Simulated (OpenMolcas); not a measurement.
## Multiconfigurational calculation, with input and output: Pr³⁺

Pr³⁺, among 8 point charges of −0.5 e at 2.65 Å, hexagonal bipyramid (D6h), axial distortion 1.18, whose field is part of the energies. Computed at this level: state-averaged CASSCF, active space 2 electrons in the shell 4f, basis ANO-RCC-VDZP, DKH2 scalar Hamiltonian, spin-orbit coupling by RASSI with atomic mean-field integrals (OpenMolcas).

### The input
```
&GATEWAY
Coord
1

Pr 0.0 0.0 0.0
Basis=ANO-RCC-VDZP
Group=XYZ
NoMove
AngMom=0.0 0.0 0.0
AMFI
XField
4 Angstrom 0
2.650000 0.000000 0.000000 -0.500000
1.325000 2.294967 0.000000 -0.500000
1.325000 -2.294967 0.000000 -0.500000
0.000000 0.000000 3.127000 -0.500000
&SEWARD
&RASSCF
FileOrb=start.orb
Symmetry=1
Spin=3
nActEl=2 0 0
Inactive=15 12
Ras2=0 7
CIRoot=21 21 1
SDav=21
CIMx=300
Iter=120 100
PrWF=0.3
OrbListing=Nothing
MaxOrb=0
>>> COPY $Project.JobIph JOB001
&RASSCF
FileOrb=start.orb
Symmetry=1
Spin=1
nActEl=2 0 0
Inactive=15 12
Ras2=0 7
CIRoot=28 28 1
SDav=28
CIMx=300
Iter=120 100
PrWF=0.3
OrbListing=Nothing
MaxOrb=0
CIOnly
>>> COPY $Project.JobIph JOB002
&RASSI
NrOfJobIphs=2 21 27
1 2 3 4 5 6 7 8 9 10 11 12 13 14 15 16 17 18 19 20 21
1 2 3 4 5 6 7 8 9 10 11 12 13 14 15 16 17 18 19 20 21 22 23 24 25 26 27
IphNames
JOB001
JOB002
EJob
SpinOrbit
DIPRint=1.0
SOCoupling=1000.0
Subsets=2
Property=9
'ANGMOM' 1 'ANGMOM' 2 'ANGMOM' 3 'MLTPL  1' 1 'MLTPL  1' 2 'MLTPL  1' 3
'AMFI' 1 'AMFI' 2 'AMFI' 3
SOProperty=3
'ANGMOM' 1 'ANGMOM' 2 'ANGMOM' 3
```

The file start.orb holds starting orbitals from an earlier step. A driver script formed the levels outside the program, from RASSI's spin-orbit matrix and the active-space energies, averaged over the components of each term or state.

Command:
```bash
OMP_NUM_THREADS=1 MOLCAS_MEM=2252 MOLCAS_PROJECT=a pymolcas a.inp > a.log  # once for each step of the input, in one work folder
```

### Output (extracts)
```
--- SEWARD ---
Basis set label: PR.ANO-RCC...7S6P4D2F1G.

      Electronic valence basis set:
      ------------------
      Associated Effective Charge  59.000000 au
      Associated Actual Charge     59.000000 au
      Nuclear Model: Point charge

      Shell  nPrim  nBasis  Cartesian Spherical Contaminant
         s      25       7        X
         p      22       6        X
         d      15       4                 X
         f      11       2                 X
         g       4       1                 X
                  Relativistic Douglas-Kroll-Hess integrals:
                    - DKH order of Hamiltonian: 2
                    - DKH order of Properties : 0
                  Atomic mean-field integrals
--- RASSCF ---
Wave function specifications:
      -----------------------------

      Number of closed shell electrons          54
      Number of electrons in active shells       2
      Max number of holes in RAS1 space          0
      Max nr of electrons in RAS3 space          0
      Number of inactive orbitals               27
      Number of active orbitals                  7
      Number of secondary orbitals              34
      Spin quantum number                      1.0
      State symmetry                             1
Orbital specifications:
      -----------------------

      Symmetry species                           1   2
                                                ag  au
      Frozen orbitals                            0   0
      Inactive orbitals                         15  12
      Active orbitals                            0   7
      RAS1 orbitals                              0   0
      RAS2 orbitals                              0   7
      RAS3 orbitals                              0   0
      Secondary orbitals                        21  13
      Deleted orbitals                           0   0
      Number of basis functions                 36  32
      Number of CSFs                            21
      Number of root(s) required                21
      Iter CI   SX   CI       RASSCF       Energy    max ROT     max BLB   max BLB  Level Ln srch  Step   QN
          iter iter root      energy       change     param      element    value   shift minimum  type update
 Nr of preliminary CI iterations:   1
      Total energies have been shifted. Add                -9000.00 au
        1   1    6    0  -230.70628268    0.00E+00  -8.26E-02   11  24 2 -1.80E-01*  0.26   0.00    SX    NO
        2   1    6    0  -230.75770426   -5.14E-02*  3.42E-02   14  27 1  5.72E-02*  0.47   0.00    SX    NO
        3   1    5    0  -230.76272043   -5.02E-03* -7.10E-03    9  25 2  1.44E-02*  0.41   0.00    SX    NO
        4   1    5    0  -230.76314004   -4.20E-04* -3.07E-03   14  27 1  4.67E-03*  0.43   0.00    SX    NO
        5   1    5    0  -230.76318103   -4.10E-05*  4.24E-04   11  21 2  1.42E-03*  0.42   0.84    QN   YES
        6   1    4    0  -230.76318521   -4.18E-06*  1.54E-04   11  21 2  4.30E-04*  0.43   1.19    QN   YES
        7   1    4    0  -230.76318544   -2.30E-07* -2.20E-05   11  15 2 -5.37E-05   0.43   1.10    QN   YES
        8   1    3    0  -230.76318544   -5.94E-09   1.07E-05   11  15 2 -2.17E-05   0.43   1.22    QN   YES
      Convergence after  8 iterations
        9   1    3    0  -230.76318544   -6.60E-10   1.07E-05   11  15 2 -6.22E-06   0.43   1.22    QN   YES
      Natural orbitals and occupation numbers for root  1
      sym 2:   0.017974   0.358845   0.623181   0.000000   0.623181   0.358845   0.017974
      Natural orbitals and occupation numbers for root  2
      sym 2:   0.022695   0.367719   0.609587   0.609587   0.367719   0.022695  -0.000000
      Natural orbitals and occupation numbers for root  3
      sym 2:   0.000000   0.375478   0.375478   0.019575   0.604947   0.604947   0.019575
::    RASSCF root number  1 Total energy:  -9230.79163419
::    RASSCF root number  2 Total energy:  -9230.79149103
::    RASSCF root number  3 Total energy:  -9230.79149103
::    RASSCF root number  4 Total energy:  -9230.79107000
::    RASSCF root number  5 Total energy:  -9230.79107000
::    RASSCF root number  6 Total energy:  -9230.79046463
::    RASSCF root number  7 Total energy:  -9230.79034767
::    RASSCF root number  8 Total energy:  -9230.78964030
::    RASSCF root number  9 Total energy:  -9230.78964030
::    RASSCF root number 10 Total energy:  -9230.78912638
::    RASSCF root number 11 Total energy:  -9230.78912638
::    RASSCF root number 12 Total energy:  -9230.76359207
::    RASSCF root number 13 Total energy:  -9230.76352060
::    RASSCF root number 14 Total energy:  -9230.76305255
::    RASSCF root number 15 Total energy:  -9230.76299481
::    RASSCF root number 16 Total energy:  -9230.76299481
::    RASSCF root number 17 Total energy:  -9230.76299106
::    RASSCF root number 18 Total energy:  -9230.76299106
::    RASSCF root number 19 Total energy:  -9230.66421546
::    RASSCF root number 20 Total energy:  -9230.66421546
::    RASSCF root number 21 Total energy:  -9230.66122449
--- RASSCF ---
Wave function specifications:
      -----------------------------

      Number of closed shell electrons          54
      Number of electrons in active shells       2
      Max number of holes in RAS1 space          0
      Max nr of electrons in RAS3 space          0
      Number of inactive orbitals               27
      Number of active orbitals                  7
      Number of secondary orbitals              34
      Spin quantum number                      0.0
      State symmetry                             1
Orbital specifications:
      -----------------------

      Symmetry species                           1   2
                                                ag  au
      Frozen orbitals                            0   0
      Inactive orbitals                         15  12
      Active orbitals                            0   7
      RAS1 orbitals                              0   0
      RAS2 orbitals                              0   7
      RAS3 orbitals                              0   0
      Secondary orbitals                        21  13
      Deleted orbitals                           0   0
      Number of basis functions                 36  32
      Number of CSFs                            28
      Number of root(s) required                28
      Iter CI   SX   CI       RASSCF       Energy    max ROT     max BLB   max BLB  Level Ln srch  Step   QN
          iter iter root      energy       change     param      element    value   shift minimum  type update
 Nr of preliminary CI iterations:   1
        1   1    0    0 -9230.69909541    0.00E+00   0.00E+00   17  30 2 -4.81E-03*  0.00   0.00    SX    NO
      Natural orbitals and occupation numbers for root  1
      sym 2:   0.105207   0.634543   0.013915   0.634543   0.013915   0.493694   0.104183
      Natural orbitals and occupation numbers for root  2
      sym 2:  -0.000000   0.398004   0.531175   0.070820   0.531175   0.398004   0.070820
      Natural orbitals and occupation numbers for root  3
      sym 2:   0.000000   0.397091   0.531823   0.531823   0.397091   0.071086   0.071086
::    RASSCF root number  1 Total energy:  -9230.76003511
::    RASSCF root number  2 Total energy:  -9230.75986238
::    RASSCF root number  3 Total energy:  -9230.75986238
::    RASSCF root number  4 Total energy:  -9230.75946644
::    RASSCF root number  5 Total energy:  -9230.75946644
::    RASSCF root number  6 Total energy:  -9230.75916871
::    RASSCF root number  7 Total energy:  -9230.75900693
::    RASSCF root number  8 Total energy:  -9230.75896972
::    RASSCF root number  9 Total energy:  -9230.75896972
::    RASSCF root number 10 Total energy:  -9230.69503357
::    RASSCF root number 11 Total energy:  -9230.69503357
::    RASSCF root number 12 Total energy:  -9230.69416985
::    RASSCF root number 13 Total energy:  -9230.69416985
::    RASSCF root number 14 Total energy:  -9230.69327268
::    RASSCF root number 15 Total energy:  -9230.67577619
::    RASSCF root number 16 Total energy:  -9230.67568709
::    RASSCF root number 17 Total energy:  -9230.67568708
::    RASSCF root number 18 Total energy:  -9230.67540058
::    RASSCF root number 19 Total energy:  -9230.67540058
::    RASSCF root number 20 Total energy:  -9230.67487961
::    RASSCF root number 21 Total energy:  -9230.67483456
::    RASSCF root number 22 Total energy:  -9230.67395368
::    RASSCF root number 23 Total energy:  -9230.67395368
::    RASSCF root number 24 Total energy:  -9230.67253967
::    RASSCF root number 25 Total energy:  -9230.67253967
::    RASSCF root number 26 Total energy:  -9230.67037172
::    RASSCF root number 27 Total energy:  -9230.67037020
::    RASSCF root number 28 Total energy:  -9230.50678972
--- RASSI ---
SPIN-FREE ENERGIES:
  (Shifted by EMIN (a.u.) =      -9230.7916341882)

 SF State       Relative EMIN(au)   Rel lowest level(eV)    D:o, cm**(-1)      L_eff

     1             0.0000000000        0.0000000000              0.0000         5.0
     2             0.0001431546        0.0038954339             31.4188         5.0
     3             0.0001431546        0.0038954339             31.4188         5.0
     4             0.0005641861        0.0153522865            123.8245         5.0
     5             0.0005641861        0.0153522865            123.8245         5.0
     6             0.0011695581        0.0318252970            256.6883         5.0
     7             0.0012865224        0.0350080577            282.3590         5.0
     8             0.0019938856        0.0542563903            437.6073         5.0
     9             0.0019938856        0.0542563903            437.6073         5.0
    10             0.0025078126        0.0682410586            550.4013         5.0
    11             0.0025078126        0.0682410586            550.4013         5.0
    12             0.0280421230        0.7630650399           6154.5346         3.0
    13             0.0281135901        0.7650097603           6170.2198         3.0
    14             0.0285816374        0.7777459737           6272.9443         3.0
    15             0.0286393773        0.7793171588           6285.6168         3.0
    16             0.0286393773        0.7793171588           6285.6168         3.0
    17             0.0286431238        0.7794191041           6286.4390         3.0
    18             0.0286431238        0.7794191041           6286.4390         3.0
    22             0.0315990790        0.8598547431           6935.1962         4.0
    23             0.0317718093        0.8645549749           6973.1061         4.0
    24             0.0317718093        0.8645549749           6973.1061         4.0
    25             0.0321677506        0.8753290868           7060.0052         4.0
    26             0.0321677506        0.8753290868           7060.0052         4.0
    27             0.0324654813        0.8834307522           7125.3495         4.0
    28             0.0326272534        0.8878327954           7160.8544         4.0
    29             0.0326644716        0.8888455527           7169.0229         4.0
    30             0.0326644716        0.8888455527           7169.0229         4.0
    31             0.0966006223        2.6286368442          21201.3860         2.0
    32             0.0966006223        2.6286368442          21201.3860         2.0
    33             0.0974643363        2.6521397007          21390.9493         2.0
    34             0.0974643363        2.6521397007          21390.9493         2.0
    35             0.0983615033        2.6765528571          21587.8547         2.0
    36             0.1158580023        3.1526568501          25427.8923         6.0
    37             0.1159471029        3.1550814016          25447.4477         6.0
    38             0.1159471029        3.1550814016          25447.4477         6.0
    39             0.1162336121        3.1628777126          25510.3292         6.0
    40             0.1162336121        3.1628777126          25510.3292         6.0
    41             0.1167545812        3.1770540062          25624.6687         6.0
    42             0.1167996287        3.1782798091          25634.5554         6.0
    43             0.1176805117        3.2022498571          25827.8869         6.0
Eigenvalues of complex Hamiltonian:
   -----------------------------------
  (Shifted by EMIN (a.u.) =      -9230.7916341882)

 SO State       Relative EMIN(au)   Rel lowest level(eV)    D:o, cm**(-1)     J-value

     1            -0.0121396417        0.0000000000              0.0000         4.0
     2            -0.0119464200        0.0052578300             42.4073         3.9
     3            -0.0119464201        0.0052578275             42.4072         3.9
     4            -0.0113904736        0.0203859016            164.4234         3.5
     5            -0.0113904737        0.0203858998            164.4234         3.5
     6            -0.0106181874        0.0414008784            333.9206         2.9
     7            -0.0105494554        0.0432711736            349.0056         2.9
     8            -0.0098888272        0.0612477828            493.9967         1.6
     9            -0.0098888272        0.0612477828            493.9967         1.6
    10            -0.0017154092        0.2836578166           2287.8546         5.0
    11            -0.0015892664        0.2870903367           2315.5397         4.9
    12            -0.0015892662        0.2870903415           2315.5398         4.9
    13            -0.0012227664        0.2970633105           2395.9772         4.6
    14            -0.0012227662        0.2970633136           2395.9772         4.6
    15            -0.0006884624        0.3116024626           2513.2434         4.1
    16            -0.0006410147        0.3128935809           2523.6569         4.1
    17            -0.0000145212        0.3299413368           2661.1563         3.3
    18            -0.0000145212        0.3299413370           2661.1564         3.3
    19             0.0005666524        0.3457558756           2788.7092         1.8
    20             0.0005666524        0.3457558757           2788.7092         1.8
    21             0.0091463664        0.5792217859           4671.7388         6.0
    22             0.0092455500        0.5819207091           4693.5070         5.9
    23             0.0092455500        0.5819207113           4693.5071         5.9
    24             0.0095374664        0.5898641611           4757.5753         5.7
    25             0.0095374664        0.5898641597           4757.5753         5.7
    26             0.0099620007        0.6014163267           4850.7498         5.3
    27             0.0100462493        0.6037088490           4869.2402         5.3
    28             0.0105915299        0.6185466906           4988.9155         4.6
    29             0.0105915299        0.6185466904           4988.9155         4.6
    30             0.0111942554        0.6349476870           5121.1985         3.7
    31             0.0111942554        0.6349476870           5121.1985         3.7
    32             0.0116268762        0.6467198982           5216.1478         2.0
    33             0.0116269119        0.6467208689           5216.1556         2.0
    34             0.0197059563        0.8665628667           6989.3009         1.0
    35             0.0197059563        0.8665628659           6989.3009         1.0
    36             0.0201062448        0.8774552702           7077.1540         2.0
    37             0.0201120832        0.8776141423           7078.4354         1.8
    38             0.0201120832        0.8776141428           7078.4354         1.8
    39             0.0262339858        1.0441995983           8422.0377         1.6
    40             0.0262771290        1.0453735860           8431.5066         1.7
    41             0.0263623214        1.0476917896           8450.2042         4.0
Weights of the five most important spin-orbit-free states for each spin-orbit state.

 SO State  Total energy (au)           Spin-free states, spin, and weights
 -------------------------------------------------------------------------------------------------------
    1        -0.012140       1 1.0  0.4443    2 1.0  0.2652    3 1.0  0.2652   22 0.0  0.0246   14 1.0  0.0004
    2        -0.011946       3 1.0  0.4309    1 1.0  0.1894    5 1.0  0.1770    4 1.0  0.1770   24 0.0  0.0246
    3        -0.011946       2 1.0  0.4309    1 1.0  0.1894    4 1.0  0.1770    5 1.0  0.1770   23 0.0  0.0246
    4        -0.011390       5 1.0  0.3879    6 1.0  0.2346    7 1.0  0.2276    3 1.0  0.0620    2 1.0  0.0620
    5        -0.011390       4 1.0  0.3879    6 1.0  0.2346    7 1.0  0.2276    3 1.0  0.0620    2 1.0  0.0620
    6        -0.010618       6 1.0  0.3087    8 1.0  0.2908    9 1.0  0.2908    5 1.0  0.0418    4 1.0  0.0418
    7        -0.010549       9 1.0  0.3079    8 1.0  0.3079    7 1.0  0.3052    5 1.0  0.0263    4 1.0  0.0263
    8        -0.009889      10 1.0  0.3888   11 1.0  0.3888    8 1.0  0.1044    9 1.0  0.0683    7 1.0  0.0132
    9        -0.009889      11 1.0  0.3888   10 1.0  0.3888    9 1.0  0.1044    8 1.0  0.0683    7 1.0  0.0132
   10        -0.001715       2 1.0  0.4999    3 1.0  0.4999   11 1.0  0.0001   10 1.0  0.0001   15 1.0  0.0000
   11        -0.001589       1 1.0  0.4996    4 1.0  0.2375    5 1.0  0.2375    3 1.0  0.0249    8 1.0  0.0002
   12        -0.001589       1 1.0  0.4996    5 1.0  0.2375    4 1.0  0.2375    2 1.0  0.0249    8 1.0  0.0002
```

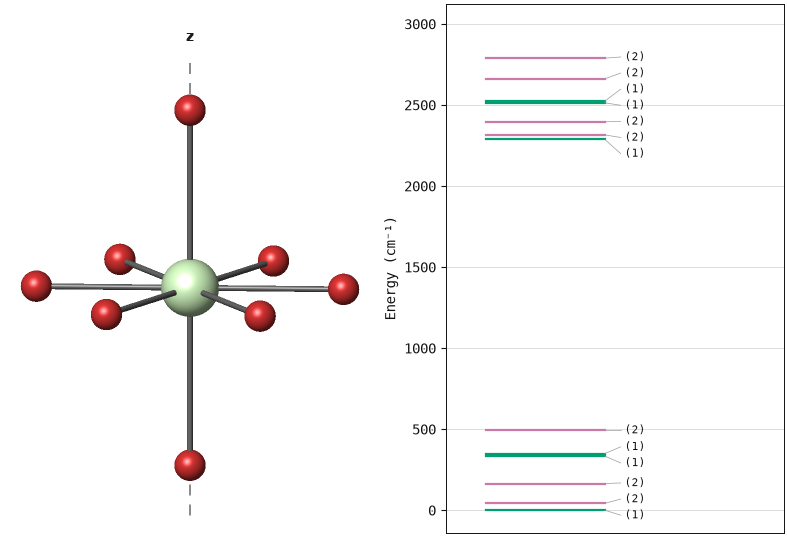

Fig. 1: Pr³⁺ (4f²) among 8 point charges of −0.5 e at 2.65 Å, arranged as: hexagonal bipyramid (D6h), axial distortion 1.18, with its levels. Labels give the representation in O, Td, D4 or D3 as the site allows (double group for half-integer spin) where it could be assigned and, in brackets, the degeneracy; spin-free states, where drawn, share the zero of the spin-orbit levels. The ground level is non-degenerate, 98 % from states of spin multiplicity 3 (of the 28 states of multiplicity 1, 27 enter the spin-orbit step), effective J = 4.00, with |mJ| = 0 the largest share (100 %). The next level lies at 42 cm⁻¹. The lowest J multiplet spreads over 494 cm⁻¹.

### Results in brief

```tsv
quantity	value
outcome	converged
energy of the lowest spin-free term	−9230.79163 hartree
energy of the lowest spin-orbit level	−9230.80377 hartree
largest spread among components of a term	0.3 cm⁻¹
hardware	1 CPU thread, shared host
wall time	6.2 s
```

### Remarks

Without dynamic correlation the splittings between terms come out too large, often by 20 to 50 %. Caveats: point charges have no covalency.
